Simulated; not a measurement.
**Sb_Al in AlN (F-43m): charge-transition levels and formation energies**

Aim: at which Fermi levels does Sb_Al in AlN (F-43m) change its charge? The model is a cell of 54 host atoms with 1 Al taken out and 1 Sb put in.

Method: place-levels on r2SCAN runs: charge-transition levels and formation energies with image-charge correction and potential alignment at the atomic sites; PAW set soft_1.

**1. The structure**

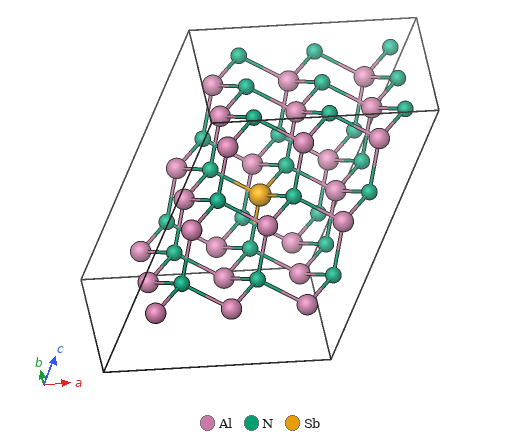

Start, viewed from a free direction; aluminium pink, nitrogen teal, antimony orange.

The cell holds 54 atoms: 26 Al, 27 N and 1 Sb. Cell: a = 9.269 Å, b = 9.269 Å, c = 9.269 Å, α = 60.0°, β = 60.0°, γ = 60.0°. It derives from AlN (space group F-43m). Nearest the centre at fractional (0.333, 0.667, 0.667): Sb35 at 0.00 Å, N34 at 1.89 Å, N30 at 1.89 Å, N18 at 1.89 Å, N36 at 1.89 Å, Al23 at 3.09 Å, Al31 at 3.09 Å, Al5 at 3.09 Å.

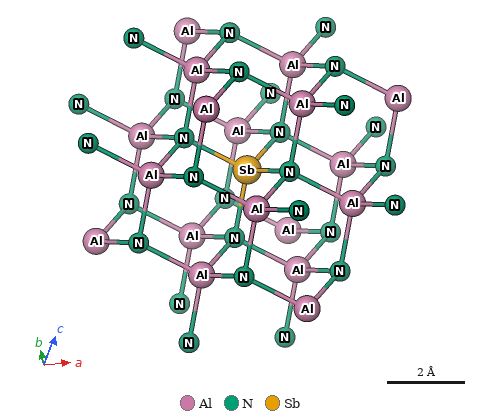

The atoms within 5 Å of the centre.

As a file:

```xyz
54
Lattice="0.0000 6.5542 6.5542 6.5542 0.0000 6.5542 6.5542 6.5542 0.0000" Properties=species:S:1:pos:R:3 pbc="T T T"
Al    0.0000    0.0000    0.0000
N     1.0924    1.0924    1.0924
Al    2.1847    2.1847    0.0000
N     3.2771    3.2771    1.0924
Al    4.3695    4.3695    0.0000
N     5.4618    5.4618    1.0924
Al    2.1847    0.0000    2.1847
N     3.2771    1.0924    3.2771
Al    4.3695    2.1847    2.1847
N     5.4618    3.2771    3.2771
Al    6.5542    4.3695    2.1847
N     7.6466    5.4618    3.2771
Al    4.3695    0.0000    4.3695
N     5.4618    1.0924    5.4618
Al    6.5542    2.1847    4.3695
N     7.6466    3.2771    5.4618
Al    8.7389    4.3695    4.3695
N     9.8313    5.4618    5.4618
Al    0.0000    2.1847    2.1847
N     1.0924    3.2771    3.2771
Al    2.1847    4.3695    2.1847
N     3.2771    5.4618    3.2771
Al    4.3695    6.5542    2.1847
N     5.4618    7.6466    3.2771
Al    2.1847    2.1847    4.3695
N     3.2771    3.2771    5.4618
Al    4.3695    4.3695    4.3695
N     5.4618    5.4618    5.4618
Al    6.5542    6.5542    4.3695
N     7.6466    7.6466    5.4618
Al    4.3695    2.1847    6.5542
N     5.4618    3.2771    7.6466
Al    6.5542    4.3695    6.5542
N     7.6466    5.4618    7.6466
Sb    8.7389    6.5542    6.5542
N     9.8313    7.6466    7.6466
Al    0.0000    4.3695    4.3695
N     1.0924    5.4618    5.4618
Al    2.1847    6.5542    4.3695
N     3.2771    7.6466    5.4618
Al    4.3695    8.7389    4.3695
N     5.4618    9.8313    5.4618
Al    2.1847    4.3695    6.5542
N     3.2771    5.4618    7.6466
Al    4.3695    6.5542    6.5542
N     5.4618    7.6466    7.6466
Al    6.5542    8.7389    6.5542
N     7.6466    9.8313    7.6466
Al    4.3695    4.3695    8.7389
N     5.4618    5.4618    9.8313
Al    6.5542    6.5542    8.7389
N     7.6466    7.6466    9.8313
Al    8.7389    8.7389    8.7389
N     9.8313    9.8313    9.8313
```

Known beforehand: the electronic dielectric constant, 4.64, and the static one, 8.51, computed on the host (DFPT, PBEsol, on the r2SCAN cell), and a cell off the functional's own equilibrium shifts the ionic part.

The cell's shortest repeat is 9.3 Å.

**2. What was run first**

A transition level is the Fermi level at which two charge states cost the same, so each charge needs its own total energy, at its own relaxed structure.

Random displacements of about 0.05 Å break the site symmetry at the start, so that the relaxation can reach a distorted minimum if there is one. Forces are taken at one point at (¼, ¼, ¼). The cell holds 1 electron more than the neutral one, with a uniform background that keeps it neutral on the whole. The electron count is odd, so at least one spin is unpaired; this run locks the moment at 1 μB.

The sampling was tested on the host first: at the k-points planned (1x1x1 shifted 0.25 0.25 0.25) its energy lies 0.045 eV an atom from the dense-mesh value, so the final energies take a denser sampling.

One state's input; the others differ in charge, spin, start and seed, and in occupations where the table says so.

Contents of qm1_M1.relax/input.yaml:

```yaml
crystal:
  lattice:
    - [0.0, 6.55418986, 6.55418986]
    - [6.55418986, 0.0, 6.55418986]
    - [6.55418986, 6.55418986, 0.0]
  atoms:
    - { symbol: Al, position: [0.0, 0.0, 0.0] }
    - { symbol: "N", position: [0.08333333, 0.08333333, 0.08333333] }
    - { symbol: Al, position: [0.0, 0.0, 0.33333333] }
    - { symbol: "N", position: [0.08333333, 0.08333333, 0.41666667] }
    - { symbol: Al, position: [0.0, 0.0, 0.66666667] }
    - { symbol: "N", position: [0.08333333, 0.08333333, 0.75] }
    - { symbol: Al, position: [0.0, 0.33333333, 0.0] }
    - { symbol: "N", position: [0.08333333, 0.41666667, 0.08333333] }
    - { symbol: Al, position: [0.0, 0.33333333, 0.33333333] }
    - { symbol: "N", position: [0.08333333, 0.41666667, 0.41666667] }
    - { symbol: Al, position: [0.0, 0.33333333, 0.66666667] }
    - { symbol: "N", position: [0.08333333, 0.41666667, 0.75] }
    - { symbol: Al, position: [0.0, 0.66666667, 0.0] }
    - { symbol: "N", position: [0.08333333, 0.75, 0.08333333] }
    - { symbol: Al, position: [0.0, 0.66666667, 0.33333333] }
    - { symbol: "N", position: [0.08333333, 0.75, 0.41666667] }
    - { symbol: Al, position: [0.0, 0.66666667, 0.66666667] }
    - { symbol: "N", position: [0.08333333, 0.75, 0.75] }
    - { symbol: Al, position: [0.33333333, 0.0, 0.0] }
    - { symbol: "N", position: [0.41666667, 0.08333333, 0.08333333] }
    - { symbol: Al, position: [0.33333333, 0.0, 0.33333333] }
    - { symbol: "N", position: [0.41666667, 0.08333333, 0.41666667] }
    - { symbol: Al, position: [0.33333333, 0.0, 0.66666667] }
    - { symbol: "N", position: [0.41666667, 0.08333333, 0.75] }
    - { symbol: Al, position: [0.33333333, 0.33333333, 0.0] }
    - { symbol: "N", position: [0.41666667, 0.41666667, 0.08333333] }
    - { symbol: Al, position: [0.33333333, 0.33333333, 0.33333333] }
    - { symbol: "N", position: [0.41666667, 0.41666667, 0.41666667] }
    - { symbol: Al, position: [0.33333333, 0.33333333, 0.66666667] }
    - { symbol: "N", position: [0.41666667, 0.41666667, 0.75] }
    - { symbol: Al, position: [0.33333333, 0.66666667, 0.0] }
    - { symbol: "N", position: [0.41666667, 0.75, 0.08333333] }
    - { symbol: Al, position: [0.33333333, 0.66666667, 0.33333333] }
    - { symbol: "N", position: [0.41666667, 0.75, 0.41666667] }
    - { symbol: Sb, position: [0.33333333, 0.66666667, 0.66666667] }
    - { symbol: "N", position: [0.41666667, 0.75, 0.75] }
    - { symbol: Al, position: [0.66666667, 0.0, 0.0] }
    - { symbol: "N", position: [0.75, 0.08333333, 0.08333333] }
    - { symbol: Al, position: [0.66666667, 0.0, 0.33333333] }
    - { symbol: "N", position: [0.75, 0.08333333, 0.41666667] }
    - { symbol: Al, position: [0.66666667, 0.0, 0.66666667] }
    - { symbol: "N", position: [0.75, 0.08333333, 0.75] }
    - { symbol: Al, position: [0.66666667, 0.33333333, 0.0] }
    - { symbol: "N", position: [0.75, 0.41666667, 0.08333333] }
    - { symbol: Al, position: [0.66666667, 0.33333333, 0.33333333] }
    - { symbol: "N", position: [0.75, 0.41666667, 0.41666667] }
    - { symbol: Al, position: [0.66666667, 0.33333333, 0.66666667] }
    - { symbol: "N", position: [0.75, 0.41666667, 0.75] }
    - { symbol: Al, position: [0.66666667, 0.66666667, 0.0] }
    - { symbol: "N", position: [0.75, 0.75, 0.08333333] }
    - { symbol: Al, position: [0.66666667, 0.66666667, 0.33333333] }
    - { symbol: "N", position: [0.75, 0.75, 0.41666667] }
    - { symbol: Al, position: [0.66666667, 0.66666667, 0.66666667] }
    - { symbol: "N", position: [0.75, 0.75, 0.75] }
  host:
    repeats: [3, 3, 3]
    atoms:
      - { symbol: Al, position: [0.0, 0.0, 0.0] }
      - { symbol: "N", position: [0.25, 0.25, 0.25] }
total_charge: -1
basis:
  ecutwfc: 500
  xc_grid: 2
hamiltonian:
  xc: r2scan
  pseudopotentials: { kind: paw, paw: { folder: soft_1 } }
kpoints:
  mp_grid: { grid: [1, 1, 1], shift: [0.25, 0.25, 0.25] }
magnetization:
  spin_polarized: true
  initial_magnetization: 1
  spin_locking: { lock_magnetization: hard }
scf:
  occupations: { method: fixed }
  max_iter: 100
output:
  forces: true
  charged_corrections:
    epsilon: 4.64
    static_epsilon: 8.51
    defect_position: [0.333333, 0.666667, 0.666667]
relax:
  f_tol: 0.02
  max_steps: 80
  random_displacement: { amplitude: 0.05, seed: 109 }
checkpoint:
  write: "../qm1_M1.relax.run"
  compress: false
  write_wavefunctions: true
  write_every: 100000
```

Command:

```
$ dft run input.yaml --threads 4 --pin off --max-ram 7536MiB --backend cpu --events-out ev --progress --plain --runs-dir out
```

Defect states can disperse in a cell of this size, so the energy is taken again at a 2×2×2 shifted mesh, on the relaxed structure.

The run of this state that the levels use, under r2SCAN:

Contents of qm1_M1.point/input.yaml:

```yaml
crystal:
  checkpoint: "../qm1_M1.relax.run"
  host: checkpoint
total_charge: -1
basis:
  ecutwfc: 500
  xc_grid: 2
hamiltonian:
  xc: r2scan
  pseudopotentials: { kind: paw, paw: { folder: soft_1 } }
kpoints:
  mp_grid: { grid: [2, 2, 2], shift: [0.5, 0.5, 0.5] }
magnetization:
  spin_polarized: true
  initial_magnetization: 1
  spin_locking: { lock_magnetization: hard }
scf:
  occupations: { method: fermi_dirac, width: 0.01 }
  max_iter: 100
output:
  forces: true
  eigenvalues: true
  charged_corrections:
    epsilon: 4.64
    static_epsilon: 8.51
    defect_position: [0.333333, 0.666667, 0.666667]
  eigenstates: { localisation: true }
  populations: true
  efg: {}
checkpoint:
  read: "../qm1_M1.relax.run"
  write: "../qm1_M1.point.run"
  compress: false
  write_wavefunctions: false
  write_every: 100000
```

Relaxations under r2SCAN at one point at (¼, ¼, ¼); times on 4 threads of Arm Neoverse V1, shared host:

```
charge  moment (μB)  occupations    outcome  steps  largest displacement against the far atoms (Å)     time
    −1            1        fixed  converged     22                                            0.41    7 min
     0            0        fixed  converged      8                                            0.36     70 s
    +1            1        fixed  converged      6                                            0.23  2.1 min
    +2            0        fixed  converged      5                                            0.10     47 s
```

Single points under r2SCAN at a 2×2×2 shifted mesh; times on 4 threads of Arm Neoverse V1, shared host:

```
charge  moment (μB)  occupations    outcome     time
    −1            1  fermi-dirac  converged  1.9 min
     0            0  fermi-dirac  converged     48 s
    +1            1  fermi-dirac  converged  1.9 min
    +2            0  fermi-dirac  converged     47 s
```

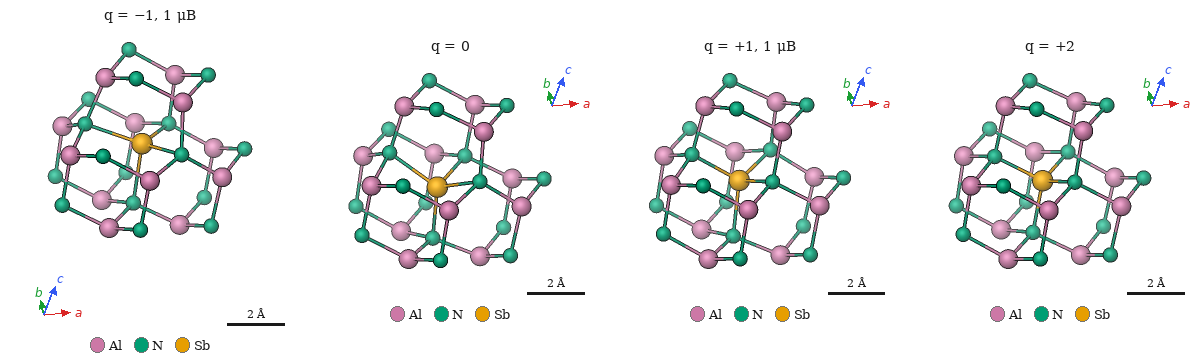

The structures near the centre after relaxation with r2SCAN, by charge.

Distances (Å) from Sb35 to the nearest atoms after relaxation with r2SCAN:

```
charge  moment (μB)      1.      2.      3.      4.       5.       6.
    −1            1  N 2.14  N 2.14  N 2.15  N 2.31  Al 2.78  Al 2.78
     0            0  N 2.10  N 2.10  N 2.10  N 2.15  Al 2.81  Al 2.81
    +1            1  N 2.05  N 2.05  N 2.05  N 2.06  Al 2.97  Al 2.98
    +2            0  N 1.97  N 1.97  N 1.97  N 1.98  Al 3.15  Al 3.15
```

(Part 1 of 2 ends here.)

[Logs are printed without paths, hosts, clocks, repeated set-up lines and the standing remarks that a program may print on its own settings, such as how far it seeks lower states.]

[Hosts, paths, dates, database ids (printed as entryN), source tags and the programs' standing remarks are cut or masked in the printed files.]

[Where a table of states has a column of steps, it counts the stored structures, which are thinned; the runs took as many ionic steps or more.]

[A defect's name tells the site on which it was built; relaxed atoms can leave that site.]

[For some hosts the program warned that the k-mesh of the response run may be too coarse for force constants and the static dielectric constant; such warnings are not shown here.]
